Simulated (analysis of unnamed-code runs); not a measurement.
# Formation energy of H_i in Li₂ZnCl₄

An H interstitial, placed at a bond centre next to Cl (H_i) in Li₂ZnCl₄ (Fd3̄m), in a supercell of 56 atoms, by PBEsol. Formation energies are given with chemical potentials of the pure elements. Each straight piece belongs to one charge state, whose charge is the slope; dots mark the transition levels.

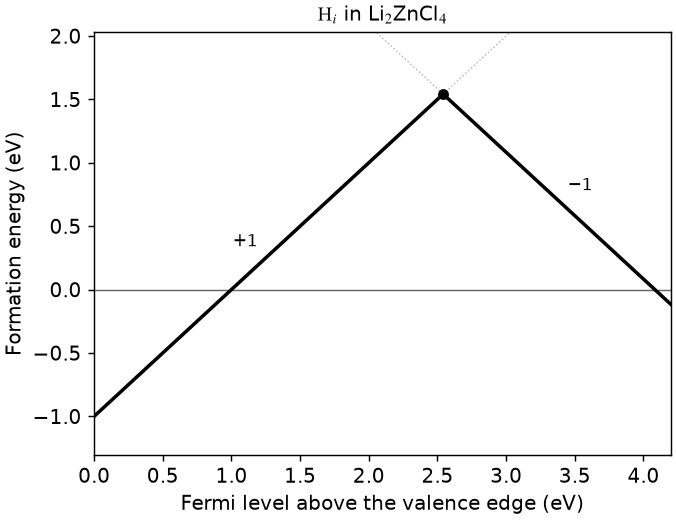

From the valence edge to the conduction edge the lowest charge state goes +1 → −1. The transition level is ε(+1/−1) = 2.54 eV, counted from the valence edge. 0 is never the lowest state: the defect goes from +1 straight to −1, which is called negative-U behaviour.

Charge states from +1 to −1 were run. Only this site was run; in some charge states another one may be lower. The corrections for finite cell size reach 0.18 eV. The gap of 4.20 eV is that of PBEsol, which is as a rule too small; with a hybrid functional levels can move by an eV or more too. H is taken from the pure element. If one of its compounds is more stable under these conditions, the defect costs more, by the same amount in every charge state. The host's structure is taken as given; whether Li₂ZnCl₄ has it at room conditions isn't tested.

Values given without a source come from calculations.

Measured cost of this study's runs, whether or not they are used above (relaxation of atoms, Li16Zn8HCl32, 57 atoms, k-mesh 1×1×1, cutoff 420 eV), all on 2 threads of Arm Neoverse V1, shared host:

| level | charge | wall time |
| --- | --- | --- |
| PBEsol, spin-polarised | 0 | 6.5 min |
| PBEsol | -1 | 6.8 min |
| PBEsol | +1 | 6.8 min |
